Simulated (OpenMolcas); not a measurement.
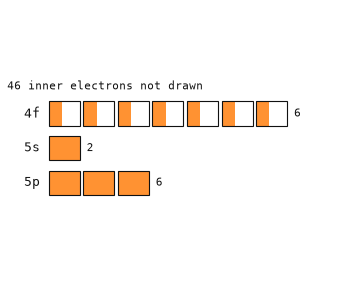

The outer shells of the leading configuration of the lowest level: a box for each of the 2l + 1 orbitals, shaded by the share of the shell that is filled, with the electron count at the right.

Eu³⁺: multiconfigurational calculation (part 1 of 2)

Eu³⁺, among 3 point charges of −1 e at 2.87 Å, trigonal planar (D3h), whose field is part of the energies. Computed at this level: state-averaged CASSCF, active space 6 electrons in the shell 4f, basis ANO-RCC-VDZP, DKH2 scalar Hamiltonian, spin-orbit coupling by RASSI with atomic mean-field integrals (OpenMolcas).

**Summary**

```
                                 quantity                      value
                                  outcome                  converged
      energy of the lowest spin-free term       −10835.18841 hartree
    energy of the lowest spin-orbit level       −10835.20463 hartree
largest spread among components of a term                   0.3 cm⁻¹
                                 hardware  1 CPU thread, shared host
                                wall time                       92 s
```

**Remarks**

Without dynamic correlation the splittings between terms come out too large, often by 20 to 50 %. Caveats: high states of lower spin left out of the spin-orbit mixing; point charges have no covalency; spin-free states above about 45,000 cm⁻¹ are left out of the spin-orbit step.

**The input**
```
&GATEWAY
Coord
1

Eu 0.0 0.0 0.0
Basis=ANO-RCC-VDZP
Group=NoSym
NoMove
AngMom=0.0 0.0 0.0
AMFI
XField
3 Angstrom 0
2.870000 0.000000 0.000000 -1.000000
-1.435000 2.485493 0.000000 -1.000000
-1.435000 -2.485493 0.000000 -1.000000
&SEWARD
&RASSCF
FileOrb=start.orb
Symmetry=1
Spin=7
nActEl=6 0 0
Inactive=27
Ras2=7
CIRoot=7 7 1
SDav=7
CIMx=300
Iter=120 100
PrWF=0.3
OrbListing=Nothing
MaxOrb=0
>>> COPY $Project.JobIph JOB001
&RASSCF
FileOrb=start.orb
Symmetry=1
Spin=5
nActEl=6 0 0
Inactive=27
Ras2=7
CIRoot=140 140 1
SDav=140
CIMx=300
Iter=120 100
PrWF=0.3
OrbListing=Nothing
MaxOrb=0
CIOnly
>>> COPY $Project.JobIph JOB002
&RASSCF
FileOrb=start.orb
Symmetry=1
Spin=3
nActEl=6 0 0
Inactive=27
Ras2=7
CIRoot=162 162 1
SDav=588
CIMx=300
Iter=120 100
PrWF=0.3
OrbListing=Nothing
MaxOrb=0
CIOnly
>>> COPY $Project.JobIph JOB003
&RASSI
NrOfJobIphs=2 7 77
1 2 3 4 5 6 7
1 2 3 4 5 6 7 8 9 10 11 12 13 14 15 16 17 18 19 20 21 22 23 24 25 26 27
28 29 30 31 32 33 34 35 36 37 38 39 40 41 42 43 44 45 46 47 48 49 50 51
52 53 54 55 56 57 58 59 60 61 62 63 64 65 66 67 68 69 70 71 72 73 74 75
76 77
IphNames
JOB001
JOB002
EJob
SpinOrbit
DIPRint=1.0
SOCoupling=1000.0
Subsets=2
Property=9
'ANGMOM' 1 'ANGMOM' 2 'ANGMOM' 3 'MLTPL  1' 1 'MLTPL  1' 2 'MLTPL  1' 3
'AMFI' 1 'AMFI' 2 'AMFI' 3
SOProperty=3
'ANGMOM' 1 'ANGMOM' 2 'ANGMOM' 3
```

The file start.orb holds starting orbitals from an earlier step. A driver script formed the levels outside the program, from RASSI's spin-orbit matrix and the active-space energies, averaged over the components of each term or state.

Run as:
```bash
OMP_NUM_THREADS=1 MOLCAS_MEM=2252 MOLCAS_PROJECT=a pymolcas a.inp > a.log  # once for each step of the input, in one work folder
```

**Log (extracts)**
```
--- SEWARD ---
Basis set label: EU.ANO-RCC...7S6P4D2F1G.

      Electronic valence basis set:
      ------------------
      Associated Effective Charge  63.000000 au
      Associated Actual Charge     63.000000 au
      Nuclear Model: Point charge

      Shell  nPrim  nBasis  Cartesian Spherical Contaminant
         s      25       7        X
         p      22       6        X
         d      15       4                 X
         f      11       2                 X
         g       4       1                 X
                  Relativistic Douglas-Kroll-Hess integrals:
                    - DKH order of Hamiltonian: 2
                    - DKH order of Properties : 0
                  Atomic mean-field integrals
--- RASSCF ---
Wave function specifications:
      -----------------------------

      Number of closed shell electrons          54
      Number of electrons in active shells       6
      Max number of holes in RAS1 space          0
      Max nr of electrons in RAS3 space          0
      Number of inactive orbitals               27
      Number of active orbitals                  7
      Number of secondary orbitals              34
      Spin quantum number                      3.0
      State symmetry                             1
Orbital specifications:
      -----------------------

      Symmetry species                           1
                                                 a
      Frozen orbitals                            0
      Inactive orbitals                         27
      Active orbitals                            7
      RAS1 orbitals                              0
      RAS2 orbitals                              7
      RAS3 orbitals                              0
      Secondary orbitals                        34
      Deleted orbitals                           0
      Number of basis functions                 68
      Number of CSFs                             7
      Number of root(s) required                 7
      Iter CI   SX   CI       RASSCF       Energy    max ROT     max BLB   max BLB  Level Ln srch  Step   QN
          iter iter root      energy       change     param      element    value   shift minimum  type update
 Nr of preliminary CI iterations:   1
      Total energies have been shifted. Add               -10000.00 au
        1   1    7    0  -835.02619017    0.00E+00  -9.39E-02   25  40 1 -2.98E-01*  0.00   0.00    SX    NO
        2   1    8    0  -835.13428829   -1.08E-01* -6.82E-02   19  48 1 -1.48E-01*  0.37   0.00    SX    NO
        3   1    8    0  -835.16884272   -3.46E-02* -4.20E-02   18  42 1  9.60E-02*  0.11   0.00    SX    NO
        4   1    8    0  -835.17702504   -8.18E-03*  3.07E-02   27  42 1  6.10E-02*  0.28   0.00    SX    NO
        5   1    7    0  -835.18229671   -5.27E-03*  1.18E-02   18  42 1  4.40E-02*  0.16   0.60    QN   YES
        6   1    6    0  -835.18661518   -4.32E-03* -3.89E-04   18  42 1  2.43E-03*  0.20   1.04    QN   YES
        7   1    5    0  -835.18662122   -6.05E-06* -6.88E-05   26  43 1 -1.04E-04*  0.20   1.02    QN   YES
        8   1    4    0  -835.18662124   -2.03E-08*  2.92E-05   25  47 1  4.17E-05   0.20   1.07    QN   YES
        9   1    4    0  -835.18662125   -3.15E-09  -5.00E-06   22  51 1 -1.26E-05   0.20   1.03    QN   YES
      Convergence after  9 iterations
       10   1    4    0  -835.18662125   -1.73E-10  -5.00E-06   21  50 1 -1.80E-06   0.20   1.03    QN   YES
      Natural orbitals and occupation numbers for root  1
      sym 1:   0.000000   1.000000   1.000000   1.000000   1.000000   1.000000   1.000000
      Natural orbitals and occupation numbers for root  2
      sym 1:   0.000000   1.000000   1.000000   1.000000   1.000000   1.000000   1.000000
      Natural orbitals and occupation numbers for root  3
      sym 1:   1.000000   1.000000   1.000000   1.000000   1.000000  -0.000000   1.000000
::    RASSCF root number  1 Total energy: -10835.18840680
::    RASSCF root number  2 Total energy: -10835.18831022
::    RASSCF root number  3 Total energy: -10835.18651819
::    RASSCF root number  4 Total energy: -10835.18651819
::    RASSCF root number  5 Total energy: -10835.18563513
::    RASSCF root number  6 Total energy: -10835.18563513
::    RASSCF root number  7 Total energy: -10835.18532506
--- RASSCF ---
Wave function specifications:
      -----------------------------

      Number of closed shell electrons          54
      Number of electrons in active shells       6
      Max number of holes in RAS1 space          0
      Max nr of electrons in RAS3 space          0
      Number of inactive orbitals               27
      Number of active orbitals                  7
      Number of secondary orbitals              34
      Spin quantum number                      2.0
      State symmetry                             1
Orbital specifications:
      -----------------------

      Symmetry species                           1
                                                 a
      Frozen orbitals                            0
      Inactive orbitals                         27
      Active orbitals                            7
      RAS1 orbitals                              0
      RAS2 orbitals                              7
      RAS3 orbitals                              0
      Secondary orbitals                        34
      Deleted orbitals                           0
      Number of basis functions                 68
      Number of CSFs                           140
      Number of root(s) required               140
      Iter CI   SX   CI       RASSCF       Energy    max ROT     max BLB   max BLB  Level Ln srch  Step   QN
          iter iter root      energy       change     param      element    value   shift minimum  type update
 Nr of preliminary CI iterations:   1
        1   1    0    0-10834.96336300    0.00E+00   0.00E+00   31  56 1 -1.74E-02*  0.00   0.00    SX    NO
      Natural orbitals and occupation numbers for root  1
      sym 1:   0.770557   0.892352   0.906713   0.924622   0.906783   0.823142   0.775831
      Natural orbitals and occupation numbers for root  2
      sym 1:   0.770550   0.823142   0.907004   0.924623   0.906491   0.892351   0.775839
      Natural orbitals and occupation numbers for root  3
      sym 1:   0.925027   0.878933   0.785822   0.771057   0.818708   0.910756   0.909697
::    RASSCF root number  1 Total energy: -10835.07636310
::    RASSCF root number  2 Total energy: -10835.07636310
::    RASSCF root number  3 Total energy: -10835.07591388
::    RASSCF root number  4 Total energy: -10835.07591388
::    RASSCF root number  5 Total energy: -10835.07572074
::    RASSCF root number  6 Total energy: -10835.06025088
::    RASSCF root number  7 Total energy: -10835.06025088
::    RASSCF root number  8 Total energy: -10835.06025004
::    RASSCF root number  9 Total energy: -10835.06023896
::    RASSCF root number 10 Total energy: -10835.06023896
::    RASSCF root number 11 Total energy: -10835.06021787
::    RASSCF root number 12 Total energy: -10835.06021181
::    RASSCF root number 13 Total energy: -10835.06021181
::    RASSCF root number 14 Total energy: -10835.06021045
::    RASSCF root number 15 Total energy: -10835.06020224
::    RASSCF root number 16 Total energy: -10835.06020224
::    RASSCF root number 17 Total energy: -10835.06018057
::    RASSCF root number 18 Total energy: -10835.06017367
::    RASSCF root number 19 Total energy: -10835.06005032
::    RASSCF root number 20 Total energy: -10835.06005032
::    RASSCF root number 21 Total energy: -10835.05979189
::    RASSCF root number 22 Total energy: -10835.05979189
::    RASSCF root number 23 Total energy: -10835.05516210
::    RASSCF root number 24 Total energy: -10835.05516210
::    RASSCF root number 25 Total energy: -10835.05452780
::    RASSCF root number 26 Total energy: -10835.05451224
::    RASSCF root number 27 Total energy: -10835.05409625
::    RASSCF root number 28 Total energy: -10835.05409625
::    RASSCF root number 29 Total energy: -10835.05387695
::    RASSCF root number 30 Total energy: -10835.05387695
--- RASSCF ---
Wave function specifications:
      -----------------------------

      Number of closed shell electrons          54
      Number of electrons in active shells       6
      Max number of holes in RAS1 space          0
      Max nr of electrons in RAS3 space          0
      Number of inactive orbitals               27
      Number of active orbitals                  7
      Number of secondary orbitals              34
      Spin quantum number                      1.0
      State symmetry                             1
Orbital specifications:
      -----------------------

      Symmetry species                           1
                                                 a
      Frozen orbitals                            0
      Inactive orbitals                         27
      Active orbitals                            7
      RAS1 orbitals                              0
      RAS2 orbitals                              7
      RAS3 orbitals                              0
      Secondary orbitals                        34
      Deleted orbitals                           0
      Number of basis functions                 68
      Number of CSFs                           588
      Number of root(s) required               162
      Iter CI   SX   CI       RASSCF       Energy    max ROT     max BLB   max BLB  Level Ln srch  Step   QN
          iter iter root      energy       change     param      element    value   shift minimum  type update
 Nr of preliminary CI iterations:   1
        1   1    0    0-10834.95582677    0.00E+00   0.00E+00   31  56 1 -1.89E-02*  0.00   0.00    SX    NO
      Natural orbitals and occupation numbers for root  1
      sym 1:   0.848661   0.857281   0.859453   0.862345   0.859453   0.857281   0.855526
      Natural orbitals and occupation numbers for root  2
      sym 1:   0.838039   0.859857   0.859372   0.870803   0.867182   0.858183   0.846563
      Natural orbitals and occupation numbers for root  3
      sym 1:   0.837905   0.859838   0.867268   0.870805   0.859139   0.858200   0.846845
::    RASSCF root number  1 Total energy: -10834.98268942
::    RASSCF root number  2 Total energy: -10834.98267723
::    RASSCF root number  3 Total energy: -10834.98267723
::    RASSCF root number  4 Total energy: -10834.97788093
::    RASSCF root number  5 Total energy: -10834.97786769
::    RASSCF root number  6 Total energy: -10834.97786769
::    RASSCF root number  7 Total energy: -10834.97782814
::    RASSCF root number  8 Total energy: -10834.97782814
::    RASSCF root number  9 Total energy: -10834.97777954
::    RASSCF root number 10 Total energy: -10834.97772783
::    RASSCF root number 11 Total energy: -10834.97764754
::    RASSCF root number 12 Total energy: -10834.97764754
::    RASSCF root number 13 Total energy: -10834.97751260
::    RASSCF root number 14 Total energy: -10834.97751260
::    RASSCF root number 15 Total energy: -10834.97734028
::    RASSCF root number 16 Total energy: -10834.97733903
::    RASSCF root number 17 Total energy: -10834.97712893
::    RASSCF root number 18 Total energy: -10834.97712893
::    RASSCF root number 19 Total energy: -10834.97688299
::    RASSCF root number 20 Total energy: -10834.97688299
::    RASSCF root number 21 Total energy: -10834.97660894
::    RASSCF root number 22 Total energy: -10834.97660894
::    RASSCF root number 23 Total energy: -10834.97631999
::    RASSCF root number 24 Total energy: -10834.97631999
::    RASSCF root number 25 Total energy: -10834.97603697
::    RASSCF root number 26 Total energy: -10834.97603697
::    RASSCF root number 27 Total energy: -10834.97294105
::    RASSCF root number 28 Total energy: -10834.97293683
::    RASSCF root number 29 Total energy: -10834.97293683
::    RASSCF root number 30 Total energy: -10834.97292391
```

(Continued in part 2.)
